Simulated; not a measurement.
# Ga3W: the cost of one run

Computed with an electronic-structure code (DFT PBE, scalar-relativistic, plane waves, PAW, unless a step's input says otherwise).

1 further run of the same task is left out (it didn't finish).

### Step 1. The starting structure

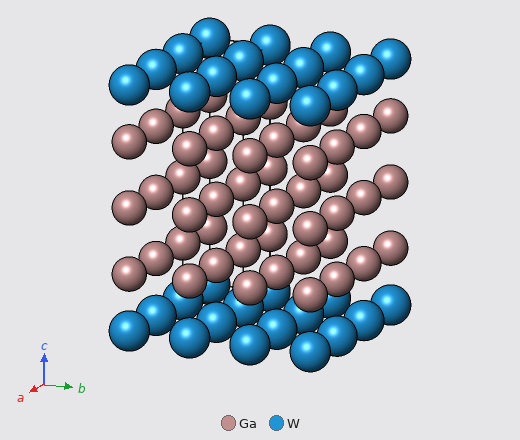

The starting structure, seen slightly off an axis (gallium pink, tungsten blue). 3×3×1 cells are drawn. Atoms on the faces are drawn again on the opposite ones.

Structure file:

```xyz
4
Lattice="2.6682 0.0000 0.0000 0.0000 2.6682 0.0000 0.0000 0.0000 10.2916" Properties=species:S:1:pos:R:3 pbc="T T T"
Ga    0.0000    0.0000    2.3796
Ga    0.0000    0.0000    5.1458
Ga    0.0000    0.0000    7.9120
W     0.0000    0.0000    0.0000
```

Recipe of the guess: species swapped into a database cell of Sb3Au (P4/mmm, No. 123), with Ga on the Sb sites and W on the Au sites. Lengths come from tabulated atomic sizes and are only a guess.

### Step 2. Probe: one point on a coarse mesh

Contents of input.yaml:

```yaml
crystal:
  lattice:
    - [2.66821319, 0.0, 0.0]
    - [0.0, 2.66821319, 0.0]
    - [0.0, 0.0, 10.29163968]
  atoms:
    - { symbol: Ga, position: [0.0, 0.0, 0.23122101] }
    - { symbol: Ga, position: [0.0, 0.0, 0.5] }
    - { symbol: Ga, position: [0.0, 0.0, 0.76877899] }
    - { symbol: W, position: [0.0, 0.0, 0.0] }
basis:
  ecutwfc: 420
kpoints:
  mp_grid: { grid: [6, 6, 2] }
hamiltonian:
  xc: pbe
scf:
  occupations: { method: gaussian, width: 0.1 }
  lower_state_search: "off"
output:
  forces: true
  stress: true
  eigenvalues: true
```

Launch:

```
$ dft run input.yaml --threads 1 --pin off --max-ram 2560MiB --backend cpu --events-out ev --progress --plain --runs-dir out
```

**Question.** How long does this run take on 1 thread of Intel Xeon 6975P-C (Granite Rapids), shared host, and how much memory does it need?

About 1.5 s, with a peak of 0.38 GiB.
